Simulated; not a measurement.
# Charge states of F_i in BaLiF₃

An F interstitial, placed in a void with 6 neighbours (F_i) in BaLiF₃ (Pm3̄m), in a supercell of 80 atoms, by r²SCAN, at geometries from PBEsol. Formation energies are given with chemical potentials of the pure elements. For F this is the F-rich limit, where the defect costs the least; other conditions shift all charge states alike. Each straight piece belongs to one charge state, whose charge is the slope; dots mark the transition levels.

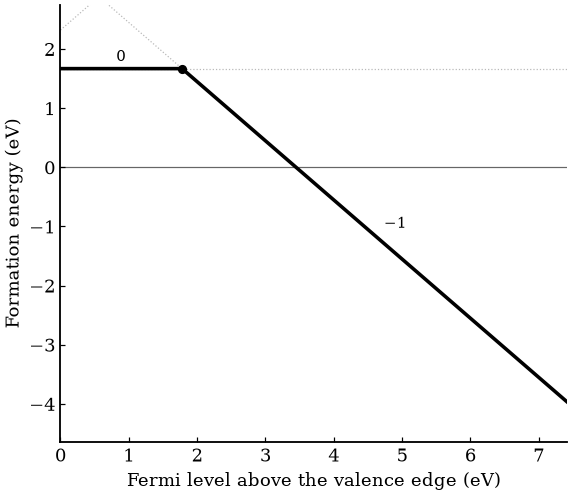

## Questions

1. Which charge state is the lowest with the Fermi level 4.5 eV above the valence edge, and what does the defect cost there?
2. Where is the level ε(0/−1)?
3. Does it act as a donor or an acceptor when the Fermi level is in the middle of the gap?

## Answers

1. −1, at −1.05 eV.
2. 1.78 eV above the valence edge, which is 5.64 eV below the conduction edge.
3. As an acceptor: it is negatively charged.

Where a line runs below zero the crystal would take up the defect until the Fermi level has moved. Charge states from +1 to −1 were run. Only this site was run; in some charge states another one may be lower. The corrections for finite cell size reach 0.19 eV. The gap is 7.42 eV in r²SCAN, as a rule still less than the measured one. Whether BaLiF₃ takes this structure at room conditions isn't tested here.

Unless a measurement is named, the values are calculated.

Wall times in the study that this comes from, which may hold more runs than are used here, all on 4 threads of Arm Neoverse V1, shared host:

| run | level | formula | atoms | charge | k-mesh | cutoff | wall time |
| --- | --- | --- | --- | --- | --- | --- | --- |
| SCF | r2SCAN | Ba16Li16F49 | 81 | -1 | 1×1×1 | 500 eV | 46 s |
| SCF | r2SCAN, spin-polarised | Ba16Li16F49 | 81 | 0 | 1×1×1 | 500 eV | 2.6 min |
| SCF | r2SCAN | Ba16Li16F49 | 81 | +1 | 1×1×1 | 500 eV | 56 s |
| SCF and bands | r2SCAN | BaLiF3 | 10 | 0 | 2×2×2 | 500 eV | 16 s |
| place-levels (post-processing) | r2SCAN | Ba16Li16F49 | 81 | 0 | – | – | 0.21 s |

Each time is that of one step. Some steps read the files of earlier runs, which need not all be listed here.
